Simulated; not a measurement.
# CoO: a series of runs

A sequence of runs on CoO, in the order made. Open shells can settle in several states, so each run is read by itself.

Program: an electronic-structure code. Level of theory: DFT PBE+U, scalar-relativistic, plane waves, PAW. These are calculated values, not measurements.

1 further run of the same task is left out (it didn't finish).

## (1) Starting point

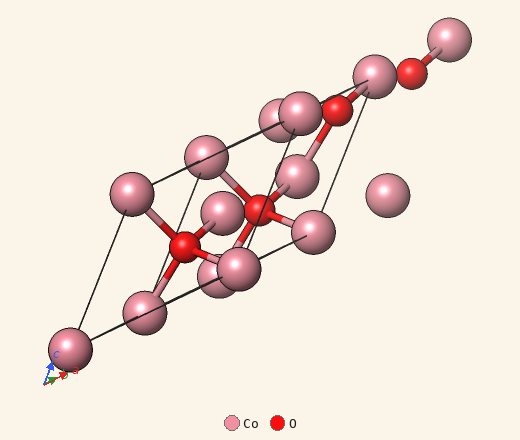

The starting structure, seen slightly off an axis (cobalt pink, oxygen red). 1×2×1 cells are drawn. Atoms on the faces are drawn again on the opposite ones.

As a file:

```cif
data_structure
_symmetry_space_group_name_H-M 'P 1'
_symmetry_Int_Tables_number 1
_cell_length_a 5.5280
_cell_length_b 5.5280
_cell_length_c 5.5280
_cell_angle_alpha 34.153
_cell_angle_beta 34.153
_cell_angle_gamma 34.153
_cell_volume 47.47
loop_
_atom_site_label
_atom_site_type_symbol
_atom_site_fract_x
_atom_site_fract_y
_atom_site_fract_z
_atom_site_occupancy
Co1 Co 0.99949 0.99949 0.99949 1
Co2 Co 0.49949 0.49949 0.49949 1
O1 O 0.37550 0.37550 0.37550 1
O2 O 0.87553 0.87553 0.87553 1
```

## (2) Volume fm: 1.04 V/V0

The input, input.yaml:

```yaml
crystal:
  lattice:
    - [1.6233040996, 0.9372150589, 5.2004882343]
    - [-1.6233040996, 0.9372150589, 5.2004882343]
    - [0.0, -1.8744301178, 5.2004882343]
  atoms:
    - { symbol: Co, position: [0.99948773, 0.99948773, 0.99948773], spin: 3.0 }
    - { symbol: Co, position: [0.49949059, 0.49949059, 0.49949059], spin: 3.0 }
    - { symbol: O, position: [0.37549553, 0.37549553, 0.37549553] }
    - { symbol: O, position: [0.8755255, 0.8755255, 0.8755255] }
basis:
  ecutwfc: 420
kpoints:
  mp_grid: { grid: [12, 12, 12] }
hamiltonian:
  xc: pbe
  hubbard: { sites: [{ species: Co, l: d, u_eff: 3.32 }] }
scf:
  occupations: { method: gaussian, width: 0.02 }
output:
  forces: true
  stress: true
  eigenvalues: true
  populations: true
magnetization:
  spin_polarized: true
```

The run is started by

```console
dft run input.yaml --threads 1 --pin off --max-ram 2560MiB --backend cpu --events-out ev --progress --plain --runs-dir out
```

Output (excerpt; [...] marks lines left out):

```text
Warning: RAYON_NUM_THREADS=1 ignored (pool sized by the plan → 1); use --threads N
[...]
Co: projections on atomic orbitals take those of the free atom [Ne] 3s2 3p6 3d7 4s2, of charge +0.00 (hamiltonian.pseudopotentials.projection_atoms); the dataset's partial waves leave at most 1.4e-6 of an orbital's norm unspanned inside its sphere
O: projections on atomic orbitals take those of the free atom [He] 2s2 2p4, of charge +0.00 (hamiltonian.pseudopotentials.projection_atoms); the dataset's partial waves leave at most 1.9e-8 of an orbital's norm unspanned inside its sphere
[...]
Pseudopotentials: kind: paw
Pseudopotential: Co, paw, valence charge 17, recommended cutoff 420 eV (normal), Co.paw
Pseudopotential: O, paw, valence charge 6, recommended cutoff 420 eV (normal), O.paw
Functional definition: PBE
[...]
Crystal: 4 atoms, lattice volume = 47.472 Å³
Basis set: ecut = 420 eV, 923 PW (Γ), FFT grids on a1−a3, a2−a3, a3, exchange–correlation on 48×48×80 points (8 copies of the dense FFT grid, shifted against one another)
Bands: 32, of which v1, the nominal top of the filled ones, is band 23 counted from 1 (22 counted from 0)
Symmetry: 6 space group operations
Space group: R3m (ITA 160), of the structure as read, at distance tolerance 3.6e-5 Å
Magnetic group: BNS 160.65 (UNI 1295), of the structure as read, at distance tolerance 3.6e-5 Å
k-points: 189 of 1728 (time reversal used)
[...]
Starting moments: Σ|m| = 6 μB on 2 of 4 sites
[...]
WARN: an SCF from antiferromagnetic starting moments (-3.00, 3.00, 0.00, 0.00 Bohr magnetons, atom by atom) was not made, by what the run has read of turns of its moments that order reads lower: the deck asks for what bars it, or types moments that do (magnetization.spin_polarized, in the [...]
SCF converged after 16 iterations
an eigenvalue changed by more than its tolerance at an iteration that met the thresholds in force, so the SCF went on 1 time: the last check found none over its tolerance
Magnetization: 6.0000 μB (26.0000 up, 20.0000 down)
Absolute magnetization: 6.0049 μB (∫|ρ↑−ρ↓|, with the PAW one-centre terms)
Spin contamination: 0.0078 ħ² per cell (⟨S²⟩ above its minimum at these occupations)
Per-site moments (μB) at R_I (Å): [(2.433274424766399, 0.7977718467830816), (2.4335987484570007, 0.797983127668637), (0.2077211999277914, 0.797983127668637), (0.20770277660712938, 0.7977718467830816)]
Free energy (F): -11383.002972 eV
[...]
E sigma→0 (E₀):  -11383.002972 eV
Fermi energy:    10.322618 eV
[...]
--- Forces (eV/Å), atoms counted from 1 ---
  atom   1  Co    -0.00000000    -0.00000000     0.38244360
  atom   2  Co     0.00000000     0.00000000     0.37867712
  atom   3  O      0.00000000    -0.00000000    -0.37590146
  atom   4  O      0.00000000     0.00000000    -0.38522446
[...]
--- Stress (GPa, compression-positive) ---
        5.259556       0.000000       0.000000
        0.000000       5.259556       0.000000
       -0.000000      -0.000000      11.783776
  P = ⅓ Tr σ = 7.4343 GPa (74.343 kbar)
--- Band table (eV; the first three rows and the last of 378) ---
[...]
Occupation matrices written to <dir>
--- Löwdin populations: 4 sites ---
  site symbol       q [e]    m [muB]
     0     Co     15.8232     2.6417
     1     Co     15.8233     2.6418
     2      O      7.0378     0.3217
     3      O      7.0378     0.3218
  spilling = 0.006041 (of n_electrons = 46.000000)
```

Caution: the run may have ended on a state that is not the lowest.

It took 2 min on 1 thread of Arm Neoverse V2, shared host; peak memory 0.94 GiB.

## (3) Volume fm: 1.1 V/V0

input.yaml: that of step 2 with these lines changed.

```diff
@@ -2,5 +2,5 @@
   lattice:
-    - [1.6233040996, 0.9372150589, 5.2004882343]
-    - [-1.6233040996, 0.9372150589, 5.2004882343]
-    - [0.0, -1.8744301178, 5.2004882343]
+    - [1.6539396832, 0.9549025213, 5.2986337339]
+    - [-1.6539396832, 0.9549025213, 5.2986337339]
+    - [0.0, -1.9098050426, 5.2986337339]
   atoms:
@@ -24,2 +24,6 @@
   populations: true
+  write_density: true
+  write_potential: true
+  elf: true
+  volumetric_format: npy
 magnetization:
```

The run is started by

```console
dft run input.yaml --threads 1 --pin off --max-ram 2560MiB --backend cpu --events-out ev --progress --plain --runs-dir out
```

Output:

```text
Warning: RAYON_NUM_THREADS=1 ignored (pool sized by the plan → 1); use --threads N
basis.fft_grid_basis auto: the FFT boxes are laid along the combinations [[1, -1, 0], [0, 1, 0], [0, -1, 1]] of the cell's own vectors, 3.308, 5.632 and 3.308 Å long. The dense box has 24×40×24 points. Along the cell's own vectors, as sized, it would have 40×40×40, 2.78 times as many. Of the 6 symmetry operations that the crystal satisfies within crystal.symmetry.tolerance (time reversal apart; of a slab, those that keep its plane) the dense box along the cell's own vectors carries 6, and the one as laid loses 4 of those. basis.fft_grid_basis: typed keeps the cell's own vectors: state it where this run's energies or levels are differenced outside the engine with another run's, or held beside a run that keeps those vectors. Those combinations have planes normal to reciprocal vector 3, as the cell's own vectors have. Each planar average written beside output.write_density, output.write_potential has a row for each plane of the box: 24. The volumetric files lie along those combinations, not along the cell's own vectors: a cube or XSF file states them, and fields.json those of NumPy files.
Co: projections on atomic orbitals take those of the free atom [Ne] 3s2 3p6 3d7 4s2, of charge +0.00 (hamiltonian.pseudopotentials.projection_atoms); the dataset's partial waves leave at most 1.4e-6 of an orbital's norm unspanned inside its sphere
O: projections on atomic orbitals take those of the free atom [He] 2s2 2p4, of charge +0.00 (hamiltonian.pseudopotentials.projection_atoms); the dataset's partial waves leave at most 1.9e-8 of an orbital's norm unspanned inside its sphere
Engine: dft, aarch64-unknown-linux-gnu
[... 4 set-up lines as earlier in the session ...]
  parameter kappa = 0.804
  parameter beta = 0.06672455060314922
  exchange = pbe_x(kappa = kappa, mu = beta*pi^2/3)
  correlation = pbe_c(beta = beta)
Crystal: 4 atoms, lattice volume = 50.210 Å³
Basis set: ecut = 420 eV, 1001 PW (Γ), FFT grids on a1−a2, a2, −a2+a3, exchange–correlation on 48×80×48 points (8 copies of the dense FFT grid, shifted against one another)
Bands: 32, of which v1, the nominal top of the filled ones, is band 23 counted from 1 (22 counted from 0)
[... 1 set-up line as earlier in the session ...]
Space group: R3m (ITA 160), of the structure as read, at distance tolerance 3.7e-5 Å
Magnetic group: BNS 160.65 (UNI 1295), of the structure as read, at distance tolerance 3.7e-5 Å
k-points: 189 of 1728 (time reversal used)
Non-local potential: Co, projectors of the file, l = 0: 3, l = 1: 2, l = 2: 3, l = 3: 1
Non-local potential: O, projectors of the file, l = 0: 2, l = 1: 2, l = 2: 1
PAW form: soft (Blöchl's): semilocal exchange-correlation on the pseudo side does not see the compensation charge
PAW one-centre angular grid: Co, 590 points (default); XC on 64 Gauss nodes
PAW one-centre angular grid: O, 110 points (default); XC on 64 Gauss nodes
Initial density: superposition of atomic densities (chi_scale 0.1, normalization cell, long waves kept (reshape's long-wave potential 0.00 eV rms))
Starting moments: Σ|m| = 6 μB on 2 of 4 sites
Initial wavefunctions: pseudopotential atomic-orbital guess
Functional: x = pbe(κ = 0.804, μ = 0.2195149727645171), c = pbe(β = 0.06672455060314922)
SCF iter   1: F=—  HF=-11384.290216 eV  |F-HF|=—  |Δ(HF+E_count)|=         —  Δρ=2.96e-1 (↑7.88e-2 ↓2.96e-1)  dr2=5.32e1  dr2_m=6.52e0  M=3.637 μB ∫|m|=3.637 μB  β_m=0.30  ethr=3.10e-3  ⟨swp⟩=5.3  Hψ=46167  notcnv=0
preconditioner: auto → Kerker (q_TF=auto, 2.689 Å⁻¹)  [metal: Δε(μ)=0.004 eV  Ē_g=12.196 eV  σ=0.020 eV  W_gap=0.12  n_scr=16 (ndim 8)  ℏωp=28.7 eV  f_vac=0.000  D(μ)=4.99/eV (n_scr^D=60)]
spin=Collinear: Kerker preconditioning applied to the charge; magnetization (m = ρ↑ − ρ↓) channel mixes plain (no charge-response kernel on spin).
SCF iter   2: F=—  HF=-11380.865170 eV  |F-HF|=—  |Δ(HF+E_count)|=    3.43e0  Δρ=8.86e-2 (↑5.25e-2 ↓8.86e-2)  dr2=3.42e0  dr2_m=9.21e-1  M=6.003 μB ∫|m|=6.004 μB  β_m=1.00  ethr=3.10e-3  ⟨swp⟩=3.0  Hψ=28110  notcnv=0  defer=1374
SCF iter   3: F=—  HF=-11380.726970 eV  |F-HF|=—  |Δ(HF+E_count)|=   1.38e-1  Δρ=3.56e-2 (↑3.33e-2 ↓3.56e-2)  dr2=1.07e0  dr2_m=5.84e-2  M=6.000 μB ∫|m|=6.003 μB  β_m=0.30  ethr=3.10e-3  ⟨swp⟩=2.7  Hψ=22655  notcnv=0  defer=1223
SCF iter   4: F=—  HF=-11381.803970 eV  |F-HF|=—  |Δ(HF+E_count)|=    1.08e0  Δρ=4.24e-2 (↑2.61e-2 ↓4.24e-2)  dr2=1.33e0  dr2_m=8.67e-2  M=5.937 μB ∫|m|=5.938 μB  β_m=0.30  ethr=2.34e-3  ⟨swp⟩=2.7  Hψ=24242  notcnv=0  defer=1219
Mixer restart at iter 4: flushing history
spin-set hold released at iteration 4 (site moments contracting): the magnetisation degrees of freedom join the quasi-Newton model from the next iteration; the mixer history was flushed
SCF iter   5: F=—  HF=-11382.082117 eV  |F-HF|=—  |Δ(HF+E_count)|=   2.78e-1  Δρ=1.39e-2 (↑1.08e-2 ↓1.39e-2)  dr2=6.31e-2  dr2_m=4.54e-2  M=6.000 μB ∫|m|=6.006 μB  β_m=0.41  ethr=2.34e-3  ⟨swp⟩=2.4  Hψ=19478  notcnv=0  defer=1180
SCF iter   6: F=—  HF=-11382.645062 eV  |F-HF|=—  |Δ(HF+E_count)|=   5.63e-1  Δρ=1.30e-2 (↑6.43e-3 ↓1.30e-2)  dr2=7.35e-2  dr2_m=2.93e-2  M=6.000 μB ∫|m|=6.009 μB  β_m=0.68  ethr=1.37e-4  ⟨swp⟩=2.4  Hψ=17009  notcnv=0  defer=1181
SCF iter   7: F=—  HF=-11383.058879 eV  |F-HF|=—  |Δ(HF+E_count)|=   4.14e-1  Δρ=5.44e-3 (↑3.68e-3 ↓5.44e-3)  dr2=2.14e-2  dr2_m=2.75e-3  M=6.000 μB ∫|m|=6.010 μB  β_m=0.65  ethr=1.37e-4  ⟨swp⟩=2.8  Hψ=23884  notcnv=0  defer=1134
SCF iter   8: F=—  HF=-11383.056245 eV  |F-HF|=—  |Δ(HF+E_count)|=   2.63e-3  Δρ=2.28e-3 (↑1.74e-3 ↓2.28e-3)  dr2=4.47e-3  dr2_m=9.96e-4  M=6.000 μB ∫|m|=6.009 μB  β_m=0.80  ethr=4.64e-5  ⟨swp⟩=2.3  Hψ=22769  notcnv=0  defer=1141
SCF iter   9: F=—  HF=-11383.057833 eV  |F-HF|=—  |Δ(HF+E_count)|=   1.59e-3  Δρ=1.19e-3 (↑1.05e-3 ↓1.19e-3)  dr2=1.68e-3  dr2_m=2.04e-5  M=6.000 μB ∫|m|=6.009 μB  β_m=0.73  ethr=9.71e-6  ⟨swp⟩=2.0  Hψ=19753  notcnv=0  defer=1142
SCF iter  10: F=—  HF=-11383.057880 eV  |F-HF|=—  |Δ(HF+E_count)|=   4.68e-5  Δρ=5.82e-4 (↑2.94e-4 ↓5.82e-4)  dr2=2.57e-4  dr2_m=3.22e-5  M=6.000 μB ∫|m|=6.009 μB  β_m=0.78  ethr=3.65e-6  ⟨swp⟩=2.1  Hψ=19819  notcnv=0  defer=1143
SCF iter  11: F=—  HF=-11383.057954 eV  |F-HF|=—  |Δ(HF+E_count)|=   7.43e-5  Δρ=2.44e-4 (↑1.23e-4 ↓2.44e-4)  dr2=6.61e-5  dr2_m=4.30e-6  M=6.000 μB ∫|m|=6.009 μB  β_m=0.89  ethr=5.59e-7  ⟨swp⟩=2.5  Hψ=16461  notcnv=0  defer=1143
SCF iter  12: F=—  HF=-11383.057994 eV  |F-HF|=—  |Δ(HF+E_count)|=   3.99e-5  Δρ=8.32e-5 (↑8.32e-5 ↓6.94e-5)  dr2=7.58e-6  dr2_m=7.51e-8  M=6.000 μB ∫|m|=6.009 μB  β_m=0.95  ethr=1.44e-7  ⟨swp⟩=2.0  Hψ=15906  notcnv=0  defer=1143
SCF iter  13: F=—  HF=-11383.057999 eV  |F-HF|=—  |Δ(HF+E_count)|=   5.11e-6  Δρ=2.53e-5 (↑1.62e-5 ↓2.53e-5)  dr2=6.29e-7  dr2_m=2.52e-8  M=6.000 μB ∫|m|=6.009 μB  β_m=0.95  ethr=1.65e-8  ⟨swp⟩=2.0  Hψ=15853  notcnv=0  defer=1143
SCF iter  14: F=—  HF=-11383.057999 eV  |F-HF|=—  |Δ(HF+E_count)|=   4.62e-7  Δρ=1.00e-5 (↑1.00e-5 ↓9.90e-6)  dr2=1.39e-7  dr2_m=1.72e-9  M=6.000 μB ∫|m|=6.009 μB  β_m=0.92  ethr=1.37e-9  ⟨swp⟩=2.0  Hψ=15575  notcnv=0  defer=1143
SCF iter  15: F=-11383.057999 eV  HF=-11383.057999 eV  |F-HF|=1.08e-8  |Δ(HF+E_count)|=   3.06e-8  Δρ=4.12e-6 (↑4.12e-6 ↓4.06e-6)  dr2=2.48e-8  dr2_m=2.98e-10  M=6.000 μB ∫|m|=6.009 μB  ethr=2.17e-10  ⟨swp⟩=12.9  Hψ=76416  notcnv=0
SCF 1 converged in 15 iterations: F = -11383.057999 eV  dr2 = 2.48e-8
Symmetry: 3 space group operations
k-points: 294 of 1728 (time reversal used)
Initial density: read from a saved state, or passed on in memory by an earlier SCF of this step, an earlier step, the calling program or the single point that the run made first
Starting moments: Σ|m| = 6 μB on 2 of 4 sites; this step starts from the density that it was given
Initial wavefunctions: those read from a saved state, or passed on in memory by an earlier step or the calling program
iter 1 solved again at ethr=5.39e-11 eV; its pass at ethr=2.17e-6 eV (dr2=2.48e-8 eV) is discarded
SCF iter   1: F=—  HF=-11383.057999 eV  |F-HF|=—  |Δ(HF+E_count)|=         —  Δρ=4.12e-6 (↑4.12e-6 ↓4.06e-6)  dr2=2.48e-8  dr2_m=2.98e-10  M=6.000 μB ∫|m|=6.009 μB  ethr=5.39e-11  ⟨swp⟩=1.0  Hψ=87103  notcnv=0
preconditioner: auto → none  [insulator: Δε(μ)=0.387 eV  Ē_g=12.302 eV  σ=0.020 eV  W_gap=1.00  n_scr=16 (ndim 8)  ℏωp=28.7 eV  f_vac=0.074  D(μ)=0.00/eV (n_scr^D=0)  ε∞_Penn≈6.4]
SCF iter   2: F=—  HF=-11383.057999 eV  |F-HF|=—  |Δ(HF+E_count)|=   5.12e-8  Δρ=9.13e-6 (↑7.99e-6 ↓9.13e-6)  dr2=1.32e-7  dr2_m=6.07e-10  M=6.000 μB ∫|m|=6.009 μB  β_m=0.30  ethr=5.39e-11  ⟨swp⟩=1.0  Hψ=69467  notcnv=0
SCF iter   3: F=-11383.057999 eV  HF=-11383.057999 eV  |F-HF|=1.36e-8  |Δ(HF+E_count)|=   2.47e-8  Δρ=2.90e-6 (↑2.37e-6 ↓2.90e-6)  dr2=1.44e-8  dr2_m=8.75e-11  M=6.000 μB ∫|m|=6.009 μB  ethr=5.39e-11  ⟨swp⟩=1.0  Hψ=47100  notcnv=0
SCF 2 converged in 3 iterations: F = -11383.057999 eV  dr2 = 1.44e-8
WARN: an SCF from antiferromagnetic starting moments (-3.00, 3.00, 0.00, 0.00 Bohr magnetons, atom by atom) was not made, by what the run has read of turns of its moments that order reads lower: the deck asks for what bars it, or types moments that do (magnetization.spin_polarized, in the input reference, names some of the keys), or the run goes by scf.lower_state_search: light, the default, which as a rule tries one only behind a close that has lost an order of both signs, or on which an open d or half-filled 4f shell of a PAW file has lost a moment that was set nearer to Hund's than to what is left; or, under a Hubbard U, one that names an f shell that the input leaves bare beside given moments, or a larger moment for a shell of low spin that is given one. standard, with a start from the atoms, tries one behind each close (in a relaxation, ahead of its steps or at their end). To set out from that order, type those moments (crystal.atoms[].spin; where shells were raised to Hund's moment, beside crystal.symmetry.detect: false) under scf.lower_state_search: light. The bands of the close that named these starting moments, or of the one ahead of a search that led to it (under cold or Methfessel-Paxton smearing those of the Gaussian ahead of it) read a cost of -179.67 meV for the turn to them, carried on from a small turn (-179.67 by the pairs of d shells alone)
SCF converged after 15 iterations
Magnetization: 6.0000 μB (26.0000 up, 20.0000 down)
Absolute magnetization: 6.0052 μB (∫|ρ↑−ρ↓|, with the PAW one-centre terms)
Spin contamination: 0.0078 ħ² per cell (⟨S²⟩ above its minimum at these occupations)
Per-site moments (μB) at R_I (Å): [(2.465089413563085, 0.8128276863392446), (2.4653987218665416, 0.8130429545942811), (0.19563608874333605, 0.8130429545942811), (0.1956268665516824, 0.8128276863392446)]
Free energy (F): -11383.057999 eV
Harris-Foulkes:  -11383.057999 eV  (|F-HF|=1.08e-8)
Internal energy: -11383.057999 eV  (E = F + TS)
E sigma→0 (E₀):  -11383.057999 eV
Fermi energy:    9.344361 eV
--- Per-component energies (eV) ---
  E_band       = -816.027217
  E_kinetic    = 1232.225199
  E_local      = -8011.976952  (includes V_loc(G=0)·N_el)
  E_nonlocal   = 1026.574386
  E_hartree    = 3300.389835
  E_xc         = -456.118870
  E_vxc        = -585.826802  (∫ρ·V_xc dr)
  E_hubbard    = 1.127046  (on-site DFT+U / exact-exchange correction)
  E_vhub       = -21.940322  (the Hubbard potential's part of the band-sum identity)
  E_paw        = -3353.214817  (= ΣΔE_a)
  E_vpaw       = -1055.866747  (= ΣTr[D̂ρ^β])
  E_aug_tail   = 0.005029  (compensation charges beyond the density's cutoff)
  E_ewald      = -5122.068855
  E_smearing   = -0.000000  (= −TS)
  E_closure    = 0.000000  (closes the sum)
  Σ components = -11383.057999   (vs F -11383.057999, Δ=0.00e0)
--- Forces (eV/Å), atoms counted from 1 ---
  atom   1  Co     0.00000000     0.00000000     0.29588268
  atom   2  Co     0.00000000     0.00000000     0.29297546
  atom   3  O     -0.00000000    -0.00000000    -0.29030921
  atom   4  O     -0.00000000    -0.00000000    -0.29855692
  max |Σ_I F_I| component: 7.98e-6 eV/Å
--- Stress (GPa, compression-positive) ---
       -2.318317       0.000000       0.000000
        0.000000      -2.318317       0.000000
        0.000000       0.000000       2.830448
  P = ⅓ Tr σ = -0.6021 GPa (-6.021 kbar)
--- Band table (eV; the first three rows and the last of 378) ---
  k-point 0 ↑: bands = ["-87.2262", "-87.2245", "-50.5475", "-50.5332", "-50.4807", "-50.4807", "-50.4779", "-50.4779", "-9.3267", "-8.8069", "2.9033", "2.9567", "2.9567", "3.4082", "3.4582", "3.4582", "5.1514", "5.6718", "5.6718", "5.7519", "5.7519", "8.2229", "8.2229", "9.0663", "9.0663", "9.1508", "9.5380", "14.7916", "16.4567", "22.2164", "22.2164", "22.7527"]
  k-point 1 ↑: bands = ["-87.2261", "-87.2244", "-50.5472", "-50.5334", "-50.4813", "-50.4808", "-50.4785", "-50.4781", "-9.2970", "-8.7970", "2.9103", "2.9416", "2.9874", "3.4266", "3.4845", "3.4964", "5.1550", "5.6465", "5.6612", "5.7204", "5.7579", "8.0527", "8.1882", "8.6483", "8.9943", "9.1012", "10.0629", "15.0426", "16.4638", "21.5814", "22.2730", "22.2787"]
  k-point 2 ↑: bands = ["-87.2259", "-87.2242", "-50.5463", "-50.5339", "-50.4829", "-50.4811", "-50.4803", "-50.4786", "-9.2138", "-8.7712", "2.8336", "3.0208", "3.0761", "3.3814", "3.5997", "3.6715", "5.1288", "5.5840", "5.6308", "5.6398", "5.7766", "7.6524", "8.0905", "8.1115", "8.7895", "8.9399", "10.9033", "15.6638", "16.5124", "20.4683", "21.2758", "22.4076"]
  k-point 188 ↓: bands = ["-84.0365", "-84.0350", "-47.3912", "-47.3897", "-47.3710", "-47.3710", "-47.3695", "-47.3695", "-8.6653", "-8.6646", "4.6644", "4.6656", "5.7006", "5.7006", "5.7009", "5.7009", "7.5525", "7.5525", "7.5543", "7.5543", "11.8271", "11.8286", "12.8422", "12.8422", "12.8443", "12.8443", "13.1484", "13.1503", "20.2132", "20.2167", "23.5271", "23.5271"]
Occupation matrices written to <dir>
--- Löwdin populations: 4 sites ---
  site symbol       q [e]    m [muB]
     0     Co     15.8142     2.6663
     1     Co     15.8143     2.6664
     2      O      7.0464     0.2996
     3      O      7.0464     0.2996
  spilling = 0.006059 (of n_electrons = 46.000000)
```

Caution: the run may have ended on a state that is not the lowest.

Wall time 2.7 min (1 thread of Arm Neoverse V2, shared host); peak memory 1.1 GiB.

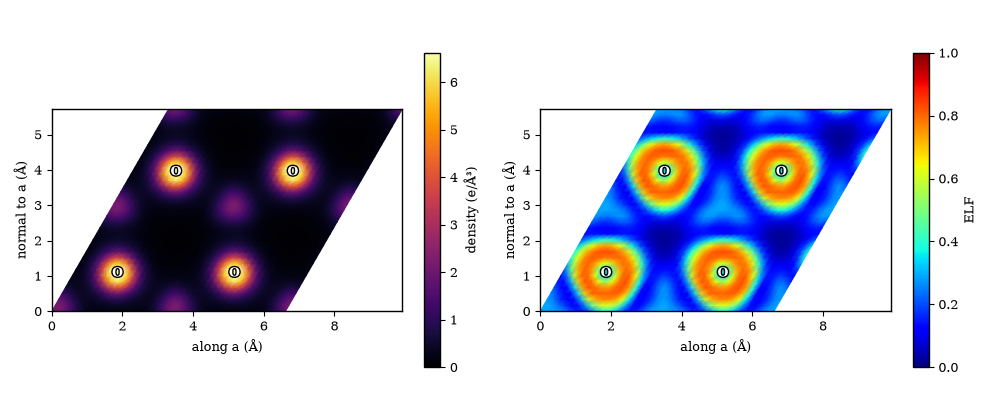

Density (left) and ELF (right) in a lattice plane of the grid's cell (edges 3.31 and 3.31 Å, at 0.126 of the third edge), which holds O. Only atoms in the plane are labelled. Both are smooth fields of the valence electrons: close to the nuclei they are not physical.

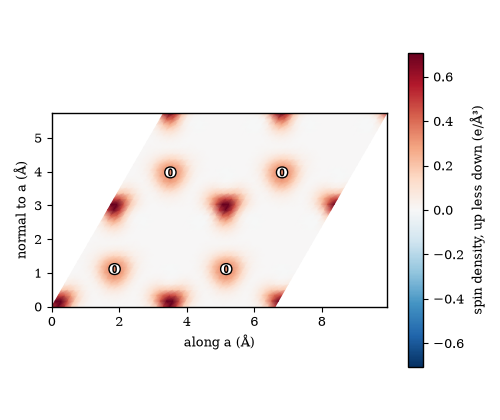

Spin density in a lattice plane of the grid's cell (edges 3.31 and 3.31 Å, at 0.126 of the third edge), which holds O.

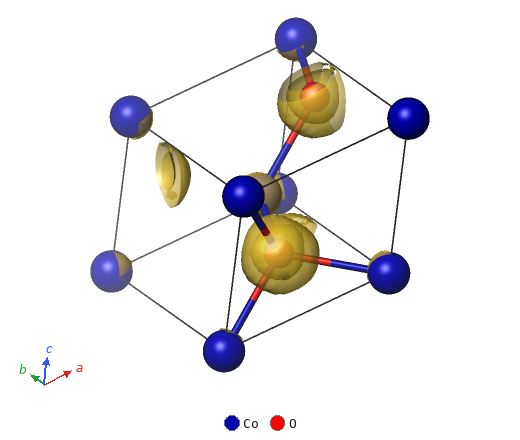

Surface of ELF = 0.79, drawn in one cell.

Outside the cores ELF peaks at 0.85 in the shell around O, 0.6 Å from O.

(Continued in part 2 of 2.)
